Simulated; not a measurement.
**N_i (6-fold void) in AlN (F-43m), charge 0**

How does the lattice of AlN (F-43m) respond to N_i (6-fold void) at charge 0, and which states lie at the filling edge? The model is a cell of 54 host atoms with 1 N put in.

Program: an electronic-structure code. Level of theory: plane-wave PAW DFT, r2SCAN; relaxation and single points of a defect supercell. Results are calculated unless marked as measured.

### 1. Set-up

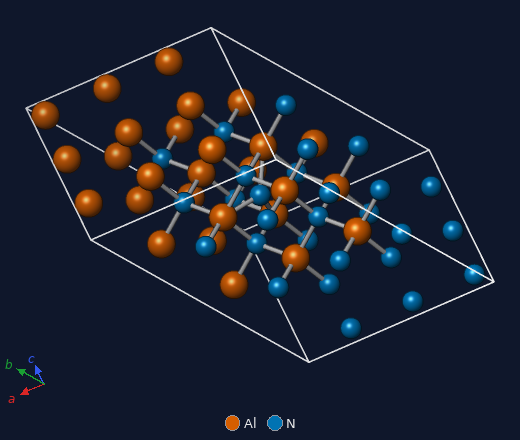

The cell as given, from a free direction (aluminium orange, nitrogen blue). Bonds to atoms that aren't drawn are left out.

The cell holds 55 atoms: 27 Al and 28 N. Cell: a = 9.269 Å, b = 9.269 Å, c = 9.269 Å, α = 60.0°, β = 60.0°, γ = 60.0°. It derives from AlN (space group F-43m). Nearest the centre at fractional (0.875, 0.208, 0.208): N55 at 0.00 Å, N2 at 1.81 Å, Al3 at 1.81 Å, Al7 at 1.81 Å, N44 at 1.81 Å, N40 at 1.81 Å, Al45 at 1.81 Å, N38 at 2.84 Å.

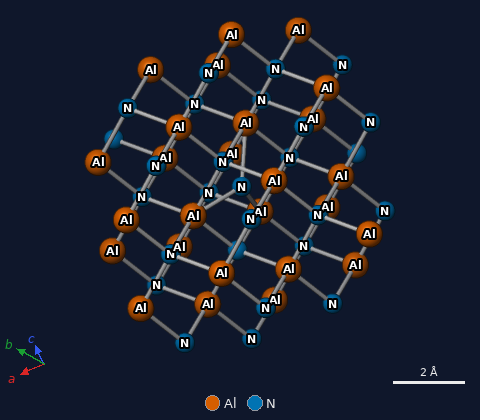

The atoms within 5 Å of the centre.

As a file:

```xyz
55
Lattice="0.0000 6.5542 6.5542 6.5542 0.0000 6.5542 6.5542 6.5542 0.0000" Properties=species:S:1:pos:R:3 pbc="T T T"
Al    0.0000    0.0000    0.0000
N     1.0924    1.0924    1.0924
Al    2.1847    2.1847    0.0000
N     3.2771    3.2771    1.0924
Al    4.3695    4.3695    0.0000
N     5.4618    5.4618    1.0924
Al    2.1847    0.0000    2.1847
N     3.2771    1.0924    3.2771
Al    4.3695    2.1847    2.1847
N     5.4618    3.2771    3.2771
Al    6.5542    4.3695    2.1847
N     7.6466    5.4618    3.2771
Al    4.3695    0.0000    4.3695
N     5.4618    1.0924    5.4618
Al    6.5542    2.1847    4.3695
N     7.6466    3.2771    5.4618
Al    8.7389    4.3695    4.3695
N     9.8313    5.4618    5.4618
Al    0.0000    2.1847    2.1847
N     1.0924    3.2771    3.2771
Al    2.1847    4.3695    2.1847
N     3.2771    5.4618    3.2771
Al    4.3695    6.5542    2.1847
N     5.4618    7.6466    3.2771
Al    2.1847    2.1847    4.3695
N     3.2771    3.2771    5.4618
Al    4.3695    4.3695    4.3695
N     5.4618    5.4618    5.4618
Al    6.5542    6.5542    4.3695
N     7.6466    7.6466    5.4618
Al    4.3695    2.1847    6.5542
N     5.4618    3.2771    7.6466
Al    6.5542    4.3695    6.5542
N     7.6466    5.4618    7.6466
Al    8.7389    6.5542    6.5542
N     9.8313    7.6466    7.6466
Al    0.0000    4.3695    4.3695
N     1.0924    5.4618    5.4618
Al    2.1847    6.5542    4.3695
N     3.2771    7.6466    5.4618
Al    4.3695    8.7389    4.3695
N     5.4618    9.8313    5.4618
Al    2.1847    4.3695    6.5542
N     3.2771    5.4618    7.6466
Al    4.3695    6.5542    6.5542
N     5.4618    7.6466    7.6466
Al    6.5542    8.7389    6.5542
N     7.6466    9.8313    7.6466
Al    4.3695    4.3695    8.7389
N     5.4618    5.4618    9.8313
Al    6.5542    6.5542    8.7389
N     7.6466    7.6466    9.8313
Al    8.7389    8.7389    8.7389
N     9.8313    9.8313    9.8313
N     2.7309    7.1004    7.1004
```

Screening for the image-charge correction: ε∞ = 4.64, ε0 = 8.51, computed on the host (DFPT, PBEsol, on the r2SCAN cell), and a cell off the functional's own equilibrium shifts the ionic part.

The cell's shortest repeat is 9.3 Å.

The total moment is held at 1 μB.

### 2. Geometry, r2SCAN

Random displacements of about 0.05 Å break the site symmetry at the start, so that the relaxation can reach a distorted minimum if there is one. Forces are taken at one point at (¼, ¼, ¼). The electron count is odd, so at least one spin is unpaired; this run locks the moment at 1 μB.

Input file q0_M1.relax/input.yaml:

```yaml
crystal:
  lattice:
    - [0.0, 6.55418986, 6.55418986]
    - [6.55418986, 0.0, 6.55418986]
    - [6.55418986, 6.55418986, 0.0]
  atoms:
    - { symbol: Al, position: [0.0, 0.0, 0.0] }
    - { symbol: "N", position: [0.08333333, 0.08333333, 0.08333333] }
    - { symbol: Al, position: [0.0, 0.0, 0.33333333] }
    - { symbol: "N", position: [0.08333333, 0.08333333, 0.41666667] }
    - { symbol: Al, position: [0.0, 0.0, 0.66666667] }
    - { symbol: "N", position: [0.08333333, 0.08333333, 0.75] }
    - { symbol: Al, position: [0.0, 0.33333333, 0.0] }
    - { symbol: "N", position: [0.08333333, 0.41666667, 0.08333333] }
    - { symbol: Al, position: [0.0, 0.33333333, 0.33333333] }
    - { symbol: "N", position: [0.08333333, 0.41666667, 0.41666667] }
    - { symbol: Al, position: [0.0, 0.33333333, 0.66666667] }
    - { symbol: "N", position: [0.08333333, 0.41666667, 0.75] }
    - { symbol: Al, position: [0.0, 0.66666667, 0.0] }
    - { symbol: "N", position: [0.08333333, 0.75, 0.08333333] }
    - { symbol: Al, position: [0.0, 0.66666667, 0.33333333] }
    - { symbol: "N", position: [0.08333333, 0.75, 0.41666667] }
    - { symbol: Al, position: [0.0, 0.66666667, 0.66666667] }
    - { symbol: "N", position: [0.08333333, 0.75, 0.75] }
    - { symbol: Al, position: [0.33333333, 0.0, 0.0] }
    - { symbol: "N", position: [0.41666667, 0.08333333, 0.08333333] }
    - { symbol: Al, position: [0.33333333, 0.0, 0.33333333] }
    - { symbol: "N", position: [0.41666667, 0.08333333, 0.41666667] }
    - { symbol: Al, position: [0.33333333, 0.0, 0.66666667] }
    - { symbol: "N", position: [0.41666667, 0.08333333, 0.75] }
    - { symbol: Al, position: [0.33333333, 0.33333333, 0.0] }
    - { symbol: "N", position: [0.41666667, 0.41666667, 0.08333333] }
    - { symbol: Al, position: [0.33333333, 0.33333333, 0.33333333] }
    - { symbol: "N", position: [0.41666667, 0.41666667, 0.41666667] }
    - { symbol: Al, position: [0.33333333, 0.33333333, 0.66666667] }
    - { symbol: "N", position: [0.41666667, 0.41666667, 0.75] }
    - { symbol: Al, position: [0.33333333, 0.66666667, 0.0] }
    - { symbol: "N", position: [0.41666667, 0.75, 0.08333333] }
    - { symbol: Al, position: [0.33333333, 0.66666667, 0.33333333] }
    - { symbol: "N", position: [0.41666667, 0.75, 0.41666667] }
    - { symbol: Al, position: [0.33333333, 0.66666667, 0.66666667] }
    - { symbol: "N", position: [0.41666667, 0.75, 0.75] }
    - { symbol: Al, position: [0.66666667, 0.0, 0.0] }
    - { symbol: "N", position: [0.75, 0.08333333, 0.08333333] }
    - { symbol: Al, position: [0.66666667, 0.0, 0.33333333] }
    - { symbol: "N", position: [0.75, 0.08333333, 0.41666667] }
    - { symbol: Al, position: [0.66666667, 0.0, 0.66666667] }
    - { symbol: "N", position: [0.75, 0.08333333, 0.75] }
    - { symbol: Al, position: [0.66666667, 0.33333333, 0.0] }
    - { symbol: "N", position: [0.75, 0.41666667, 0.08333333] }
    - { symbol: Al, position: [0.66666667, 0.33333333, 0.33333333] }
    - { symbol: "N", position: [0.75, 0.41666667, 0.41666667] }
    - { symbol: Al, position: [0.66666667, 0.33333333, 0.66666667] }
    - { symbol: "N", position: [0.75, 0.41666667, 0.75] }
    - { symbol: Al, position: [0.66666667, 0.66666667, 0.0] }
    - { symbol: "N", position: [0.75, 0.75, 0.08333333] }
    - { symbol: Al, position: [0.66666667, 0.66666667, 0.33333333] }
    - { symbol: "N", position: [0.75, 0.75, 0.41666667] }
    - { symbol: Al, position: [0.66666667, 0.66666667, 0.66666667] }
    - { symbol: "N", position: [0.75, 0.75, 0.75] }
    - { symbol: "N", position: [0.875, 0.208333, 0.208333] }
  host:
    repeats: [3, 3, 3]
    atoms:
      - { symbol: Al, position: [0.0, 0.0, 0.0] }
      - { symbol: "N", position: [0.25, 0.25, 0.25] }
basis:
  ecutwfc: 500
  xc_grid: 2
hamiltonian:
  xc: r2scan
  pseudopotentials: { kind: paw, paw: { folder: soft_1 } }
kpoints:
  mp_grid: { grid: [1, 1, 1], shift: [0.25, 0.25, 0.25] }
magnetization:
  spin_polarized: true
  initial_magnetization: 1
  spin_locking: { lock_magnetization: hard }
scf:
  occupations: { method: fixed }
  max_iter: 100
output:
  forces: true
  charged_corrections:
    epsilon: 4.64
    static_epsilon: 8.51
    defect_position: [0.875, 0.208333, 0.208333]
relax:
  f_tol: 0.02
  max_steps: 80
  random_displacement: { amplitude: 0.05, seed: 8680 }
checkpoint:
  write: "../q0_M1.relax.run"
  compress: false
  write_wavefunctions: true
  write_every: 100000
```

Command:

```console
$ dft run input.yaml --threads 4 --pin off --max-ram 7536MiB --backend cpu --events-out ev --progress --plain --runs-dir out
```

Numbers of over 12 decimals in the logs are rounded to 6 here.

Output:

```text
[... repeated set-up lines and file paths are left out, and long positions are rounded to six places ...]
Warning: This run holds its total moment fixed (magnetization.spin_locking.lock_magnetization: hard) and mixes its density by anderson or broyden (scf.mixing.algorithm, typed or taken by auto). [...]
Engine: dft, x86_64-unknown-linux-gnu
Pseudopotentials: kind: paw
Pseudopotential: Al, paw, valence charge 3, recommended cutoff 500 eV (meta_gga), soft_1/Al.paw
Pseudopotential: N, paw, valence charge 5, recommended cutoff 500 eV (meta_gga), soft_1/N.paw
Functional definition: r2SCAN
  parameter k0 = 0.174
  parameter k1 = 0.065
  parameter a1 = 4.9479
  exchange = r2scan_x(k0 = k0, k1 = k1, a1 = a1)
  correlation = r2scan_c
Crystal: 55 atoms, lattice volume = 563.102 Å³
Basis set: ecut = 500 eV, 14331 PW (Γ), exchange–correlation on 144×144×144 points (8 copies of the dense FFT grid, shifted against one another)
Bands: 166, of which v1, the nominal top of the filled ones, is band 111 counted from 1 (110 counted from 0)
Symmetry: 1 space group operations
k-points: 1
Non-local potential: Al, projectors of the file, l = 0: 2, l = 1: 2, l = 2: 1
Non-local potential: N, projectors of the file, l = 0: 2, l = 1: 2, l = 2: 1
PAW form: soft (Blöchl's): semilocal exchange-correlation on the pseudo side does not see the compensation charge
PAW frozen core: Al, regenerated for the run's functional (the file was generated under x = pbe(κ = 0.804, μ = 0.219515), c = pbe(β = 0.066725))
PAW frozen core: N, regenerated for the run's functional (the file was generated under x = pbe(κ = 0.804, μ = 0.219515), c = pbe(β = 0.066725))
PAW one-centre angular grid: Al, 302 points (default); XC on 160 Gauss nodes
PAW one-centre angular grid: N, 302 points (default); XC on 160 Gauss nodes
Initial density: superposition of atomic densities (chi_scale 0.1, normalization cell, long waves kept (reshape's long-wave potential 0.17 eV rms))
Starting moments: Σ|m| = 1 μB on 55 of 55 sites
Initial wavefunctions: pseudopotential atomic-orbital guess
Functional: x = r2scan, c = r2scan; τ floored in thin density (d = 2e-4 eV/Å³)
SCF iter   1: F=—  HF=-25466.309348 eV  |F-HF|=—  |Δ(HF+E_count)|=         —  Δρ=6.90e-2 (↑6.90e-2 ↓6.88e-2)  dr2=1.29e2  dr2_τ=3.78e0  dr2_m=3.30e-1  M=1.000 μB ∫|m|=1.011 μB  β_m=1.20  ethr=3.10e-3  ⟨swp⟩=5.0  Hψ=1064  notcnv=0  defer=106
preconditioner: auto → Resta (q_TF=auto, 2.334 Å⁻¹)  ε∞=3.3  [insulator: Δε(μ)=0.520 eV  Ē_g=15.302 eV  n_scr=112 (ndim 8)  ℏωp=23.3 eV  f_vac=0.000  ε∞_Penn≈3.3]
spin=Collinear: Resta preconditioning applied to the charge; magnetization (m = ρ↑ − ρ↓) channel mixes plain (no charge-response kernel on spin).
SCF iter   2: F=—  HF=-25441.482608 eV  |F-HF|=—  |Δ(HF+E_count)|=    2.48e1  Δρ=3.60e-2 (↑3.60e-2 ↓3.58e-2)  dr2=3.52e1  dr2_τ=2.89e-1  dr2_m=2.29e-3  M=1.000 μB ∫|m|=1.123 μB  β_m=1.20  ethr=3.10e-3  ⟨swp⟩=3.0  Hψ=583  notcnv=0  defer=107  κ⁻¹=1.0e0(r=1)
SCF iter   3: F=—  HF=-25437.543460 eV  |F-HF|=—  |Δ(HF+E_count)|=    3.94e0  Δρ=1.80e-2 (↑1.80e-2 ↓1.80e-2)  dr2=4.47e0  dr2_τ=4.71e-2  dr2_m=2.57e-3  M=1.000 μB ∫|m|=1.158 μB  β_m=1.20  ethr=3.10e-3  ⟨swp⟩=3.0  Hψ=524  notcnv=0  defer=105  κ⁻¹=6.2e-2(r=2)
SCF iter   4: F=—  HF=-25438.041842 eV  |F-HF|=—  |Δ(HF+E_count)|=   4.98e-1  Δρ=1.19e-2 (↑1.19e-2 ↓1.19e-2)  dr2=1.59e0  dr2_τ=2.31e-2  dr2_m=3.61e-4  M=1.000 μB ∫|m|=1.150 μB  β_m=1.20  ethr=2.02e-3  ⟨swp⟩=2.0  Hψ=293  notcnv=0  defer=107  κ⁻¹=6.1e-3(r=3)
SCF iter   5: F=—  HF=-25438.198067 eV  |F-HF|=—  |Δ(HF+E_count)|=   1.56e-1  Δρ=1.67e-3 (↑1.45e-3 ↓1.67e-3)  dr2=2.84e-2  dr2_τ=8.13e-4  dr2_m=1.20e-3  M=1.000 μB ∫|m|=1.136 μB  β_m=1.20  ethr=7.18e-4  ⟨swp⟩=2.0  Hψ=238  notcnv=0  defer=105  κ⁻¹=1.6e-4(r=4)
SCF iter   6: F=—  HF=-25438.204054 eV  |F-HF|=—  |Δ(HF+E_count)|=   5.99e-3  Δρ=9.01e-4 (↑9.01e-4 ↓8.84e-4)  dr2=9.48e-3  dr2_τ=1.58e-4  dr2_m=1.09e-4  M=1.000 μB ∫|m|=1.141 μB  β_m=1.20  ethr=1.28e-5  ⟨swp⟩=3.0  Hψ=459  notcnv=0  defer=107  κ⁻¹=1.3e-4(r=5)
SCF iter   7: F=—  HF=-25438.205728 eV  |F-HF|=—  |Δ(HF+E_count)|=   1.67e-3  Δρ=4.97e-4 (↑4.82e-4 ↓4.97e-4)  dr2=3.18e-3  dr2_τ=4.49e-5  dr2_m=2.64e-5  M=1.000 μB ∫|m|=1.141 μB  β_m=1.20  ethr=4.29e-6  ⟨swp⟩=2.0  Hψ=529  notcnv=0  defer=107  κ⁻¹=1.5e-5(r=6)
SCF iter   8: F=—  HF=-25438.206479 eV  |F-HF|=—  |Δ(HF+E_count)|=   7.51e-4  Δρ=1.63e-4 (↑1.63e-4 ↓1.62e-4)  dr2=4.07e-4  dr2_τ=7.18e-6  dr2_m=8.74e-6  M=1.000 μB ∫|m|=1.139 μB  β_m=1.20  ethr=1.44e-6  ⟨swp⟩=2.0  Hψ=457  notcnv=0  defer=107  κ⁻¹=4.7e-6(r=7)
SCF iter   9: F=—  HF=-25438.206667 eV  |F-HF|=—  |Δ(HF+E_count)|=   1.87e-4  Δρ=6.41e-5 (↑6.41e-5 ↓6.34e-5)  dr2=7.48e-5  dr2_τ=9.75e-7  dr2_m=5.66e-7  M=1.000 μB ∫|m|=1.139 μB  β_m=1.20  ethr=1.84e-7  ⟨swp⟩=2.0  Hψ=397  notcnv=0  defer=107  κ⁻¹=4.9e-7(r=8)
SCF iter  10: F=—  HF=-25438.206668 eV  |F-HF|=—  |Δ(HF+E_count)|=   9.36e-7  Δρ=3.45e-5 (↑3.39e-5 ↓3.45e-5)  dr2=1.76e-5  dr2_τ=3.06e-7  dr2_m=1.09e-7  M=1.000 μB ∫|m|=1.139 μB  β_m=1.20  ethr=3.39e-8  ⟨swp⟩=2.0  Hψ=453  notcnv=0  defer=107  κ⁻¹=4.7e-7(r=8)
[...]
relax step   9: F+E_penalty+E_count = -25445.06272394 eV  Δ(F+E_penalty+E_count) = -6.562e-1 eV  max|allowed force component| = 1.539e0 eV/Å  Δτ_max = 0.2000 Å  (8 SCF iters, dr2 threshold 1.00e-4 eV, accepted)
relax step  10: F+E_penalty+E_count = -25445.26735840 eV  Δ(F+E_penalty+E_count) = -2.046e-1 eV  max|allowed force component| = 7.088e-1 eV/Å  Δτ_max = 0.2000 Å  (8 SCF iters, dr2 threshold 1.00e-4 eV, accepted)
relax step  11: F+E_penalty+E_count = -25445.20660483 eV  Δ(F+E_penalty+E_count) = +6.075e-2 eV  max|allowed force component| = 9.198e-1 eV/Å  Δτ_max = 0.1042 Å  (7 SCF iters, dr2 threshold 1.00e-4 eV, rejected (line search))
relax step  12: F+E_penalty+E_count = -25445.29132924 eV  Δ(F+E_penalty+E_count) = -2.397e-2 eV  max|allowed force component| = 9.977e-2 eV/Å  Δτ_max = 0.0521 Å  (10 SCF iters, accepted)
relax step  13: F+E_penalty+E_count = -25445.28740259 eV  Δ(F+E_penalty+E_count) = +3.927e-3 eV  max|allowed force component| = 2.009e-1 eV/Å  Δτ_max = 0.0579 Å  (8 SCF iters, dr2 threshold 6.22e-7 eV, rejected (line search))
relax step  14: F+E_penalty+E_count = -25445.29314920 eV  Δ(F+E_penalty+E_count) = -1.820e-3 eV  max|allowed force component| = 2.478e-2 eV/Å  Δτ_max = 0.0122 Å  (9 SCF iters, accepted)
[...]
relax step  15: F+E_penalty+E_count = -25445.29328527 eV  Δ(F+E_penalty+E_count) = -1.361e-4 eV  max|allowed force component| = 1.621e-2 eV/Å  Δτ_max = 0.0016 Å  (6 SCF iters, accepted)
NSCF: frozen V_eff on 1 k-points
the band table was solved once a step of the walk had ended and its energy, with any forces and stress, was formed, with the checks that follow a solve (1932 applications of the Hamiltonian). They found nothing against the state; [...]
iter 1 solved again at ethr=4.26e-11 eV; its pass at ethr=3.10e-3 eV (dr2=9.40e-8 eV) is discarded
SCF iter   1: F=—  HF=-25445.293285 eV  |F-HF|=—  |Δ(HF+E_count)|=         —  Δρ=2.34e-6 (↑2.25e-6 ↓2.34e-6)  dr2=9.40e-8  dr2_τ=6.91e-10  dr2_m=6.15e-10  M=1.000 μB ∫|m|=1.136 μB  β_m=1.20  ethr=4.26e-11  ⟨swp⟩=1.0  Hψ=922  notcnv=0
SCF iter   2: F=-25445.293285 eV  HF=-25445.293285 eV  |F-HF|=1.76e-9  |Δ(HF+E_count)|=   5.12e-9  Δρ=1.66e-6 (↑1.65e-6 ↓1.66e-6)  dr2=5.09e-8  dr2_τ=3.46e-10  dr2_m=2.31e-11  M=1.000 μB ∫|m|=1.136 μB  ethr=4.25e-11  ⟨swp⟩=3.0  Hψ=755  notcnv=0
SCF 16 converged in 2 iterations: F = -25445.293285 eV  dr2 = 5.09e-8
NSCF: frozen V_eff on 1 k-points
the band table was solved once a step of the walk had ended and its energy, with any forces and stress, was formed, with the checks that follow a solve (1301 applications of the Hamiltonian). They found nothing against the state; [...]
SCF converged after 2 iterations
Stability not checked: this state was not tested for a lower state beside it, because the mixer in use, unlike msr1, does not test its closes by its own steps (another_mixer; see scf.mixing.algorithm and scf.lower_state_search)
Magnetization: 1.0000 μB (111.0000 up, 110.0000 down)
Absolute magnetization: 1.1387 μB (∫|ρ↑−ρ↓|, with the PAW one-centre terms)
Spin contamination: 0.0059 ħ² per cell (⟨S²⟩ above its minimum at these occupations)
Per-site moments (μB) at R_I (Å): [(7.937552773485522e-6, 0.774534), (0.00480748, 0.764920), (-0.00225871, 0.774834), [... 52 left out ...]
Free energy (F): -25445.293285 eV
Harris-Foulkes:  -25445.293285 eV  (|F-HF|=1.76e-9)
Internal energy: -25445.293285 eV  (E = F + TS)
E sigma→0 (E₀):  -25445.293285 eV
Fermi energy:    8.229035 (↑ 8.013608, ↓ 8.229035) eV
--- Per-component energies (eV) ---
  E_band       = 334.718051
  E_kinetic    = 4415.287385
  E_local      = -5952.643841  (includes V_loc(G=0)·N_el)
  E_nonlocal   = 1215.121728
  E_hartree    = 2221.368925
  E_xc         = -2662.960732
  E_vxc        = -3271.313114  (∫ρ·V_xc dr)
  E_paw        = -16467.655374  (= ΣΔE_a)
  E_vpaw       = -689.150189  (= ΣTr[D̂ρ^β])
  E_aug_tail   = -0.000140  (compensation charges beyond the density's cutoff)
  E_vtau       = 174.678457  (kinetic-family band-sum trace: ∫τ·v_τ [+ j·A + Jᵃ·Aᵃ] dr)
  E_ewald      = -8211.360502
  E_core_change = -2.450733  (= ΣΔE_core)
  E_smearing   = -0.000000  (= −TS)
  E_closure    = 0.000000  (closes the sum)
  Σ components = -25445.293285   (vs F -25445.293285, Δ=0.00e0)
--- Forces (eV/Å), atoms counted from 1 ---
  atom   1  Al     0.00094188    -0.00028443     0.00045014
  atom   2  N      0.00211998    -0.00031331    -0.00280486
  atom   3  Al     0.00393641     0.00222852     0.00023986
  [... 3 atoms left out ...]
  atom   7  Al     0.00096785     0.00169574    -0.00167406
  [... 30 atoms left out ...]
  atom  38  N      0.00104202     0.00360754    -0.00140107
  atom  39  Al     0.00178291     0.00171594     0.00449609
  atom  40  N      0.00625404     0.00042674    -0.00210548
  [... 3 atoms left out ...]
  atom  44  N     -0.00149178    -0.00406760     0.00111172
  atom  45  Al     0.00328504     0.00324738    -0.00028788
  [... 9 atoms left out ...]
  atom  55  N     -0.01565569     0.00043186    -0.00268108
  max |Σ_I F_I| component: 3.06e-2 eV/Å
--- Band table (eV) ---
  k-point 0 ↑: bands = ["-12.6263", "-8.7475", "-8.0556", "-7.7198", [... 158 left out ...] "18.6133", "18.7378", "18.9245", "19.0033"]
  k-point 0 ↓: bands = ["-12.0611", "-8.7391", "-8.0464", "-7.6990", [... 158 left out ...] "18.6542", "18.7590", "18.9341", "19.0392"]
--- Relaxed structure (15 steps of the walk, 13 accepted, 0 SCFs on fresh bases) ---
  F+E_penalty+E_count = -25445.29328527 eV   max|allowed force component| = 1.621e-2 eV/Å
  atoms:
    - { symbol: Al, position: [0.003396, -0.001213, -0.002936] }
    - { symbol: N, position: [0.090607, 0.081067, 0.075618] }
    - { symbol: Al, position: [0.014036, -0.005062, 0.326344] }
    [... 3 atoms left out ...]
    - { symbol: Al, position: [-0.001497, 0.332144, -0.000315] }
    [... 30 atoms left out ...]
    - { symbol: N, position: [0.752002, 0.085145, 0.083427] }
    - { symbol: Al, position: [0.665330, -0.010868, 0.331689] }
    - { symbol: N, position: [0.770062, 0.008942, 0.445399] }
    [... 3 atoms left out ...]
    - { symbol: N, position: [0.749004, 0.433745, 0.066957] }
    - { symbol: Al, position: [0.650808, 0.388950, 0.309996] }
    [... 9 atoms left out ...]
    - { symbol: N, position: [0.790249, 0.170439, 0.343833] }
```

The job ended after 5.2 min (4 threads of Intel Xeon Platinum 8259CL at 2.50GHz (Skylake/Cascade Lake), shared host; peak memory 1.9 GiB; 20 min of CPU time).

(Continued in part 2 of 2.)

[Logs are printed without paths, hosts, clocks, repeated set-up lines and the standing remarks that a program may print on its own settings, such as how far it seeks lower states.]

[Hosts, paths, dates, database ids (printed as entryN), source tags and the programs' standing remarks are cut or masked in the printed files.]

[A defect's name tells the site on which it was built; relaxed atoms can leave that site.]

[For some hosts the program warned that the k-mesh of the response run may be too coarse for force constants and the static dielectric constant; such warnings are not shown here.]
